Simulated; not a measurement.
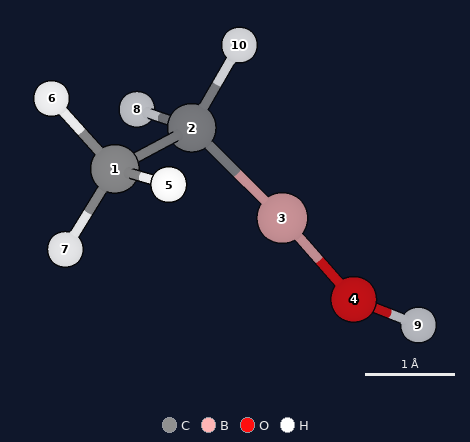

**Figure 1.** The input geometry (ball-and-stick view, seen at a tilt; atoms are numbered from 1 in the order of the input).

# Run report: C₂H₆BO (charge +1), single-point calculation

The run: single-point calculation of C₂H₆BO, charge +1. Method and program: RKS PBE-D4/def2-TZVPP.

The geometry comes from this level: PBE0-D4/def2-TZVP.

The input
```yaml
crystal:
  periodic: [false, false, false]
  atoms:
    - {symbol: C, position_ang: [-1.174444, 0.678681, 0.015735]}
    - {symbol: C, position_ang: [0.277304, 0.419843, 0.485738]}
    - {symbol: B, position_ang: [0.888737, -0.771421, -0.173591]}
    - {symbol: O, position_ang: [1.291194, -1.774967, -0.782379]}
    - {symbol: H, position_ang: [-1.826899, -0.161246, 0.251664]}
    - {symbol: H, position_ang: [-1.545184, 1.558248, 0.540361]}
    - {symbol: H, position_ang: [-1.219111, 0.874346, -1.055038]}
    - {symbol: H, position_ang: [0.926594, 1.280820, 0.275261]}
    - {symbol: H, position_ang: [2.030275, -2.380398, -0.912629]}
    - {symbol: H, position_ang: [0.323934, 0.254292, 1.570915]}
basis:
  gaussian: {orbitals: def2-TZVPP}
total_charge: 1
hamiltonian: {xc: pbe, dispersion: d4}
```

Command:
```bash
dft run in.yaml --threads 2 --pin off --events-out ev --progress --plain --max-ram 4352MiB
```

Log
```
Functional definition: PBE
  name "PBE"
  cite "Perdew, Burke & Ernzerhof, Phys. Rev. Lett. 77, 3865 (1996) doi:10.1103/PhysRevLett.77.3865"
  parent pbe
  parameter kappa = 0.804
  parameter beta = 0.06672455060314922
  exchange = pbe_x(kappa = kappa, mu = beta*pi^2/3)
  correlation = pbe_c(beta = beta)
1034 factors; their error is unknown
mean field evaluation 1: about -4859.1480 eV, gradient 1.1e2 eV
mean field evaluation 2: about -4804.2879 eV, gradient 1.8e2 eV
mean field evaluation 4: about -4883.3792 eV, gradient 1.9e1 eV
mean field evaluation 8: about -4884.1741 eV, gradient 1.2e-1 eV
mean field evaluation 16: about -4884.1561 eV, gradient 4.9e-4 eV
mean field -4884.15613054 eV, -179.4894271976 hartree, gradient 2.8e-5 eV, S^2 0.000000; 0 other end points of the search recorded, 0 dependent functions left out
reference -4884.15616660 eV, -179.4894285226 hartree; 15, 15 occupied and 193, 193 virtual orbitals, 1034 factors
Total energy: -4884.27460683 eV, -179.4937811209 hartree
```

Results in brief

```csv
quantity,value
outcome,converged
total energy,−4884.2746 eV
mean-field energy,−4884.1562 eV
dispersion energy,−0.1184 eV
SCF solution under orbital rotations,stable
hardware,"2 threads of Arm Neoverse V1, 95 GiB of memory available, shared host"
wall time,3 s (CPU time 4.7 s)
peak memory,0.2 GiB
```
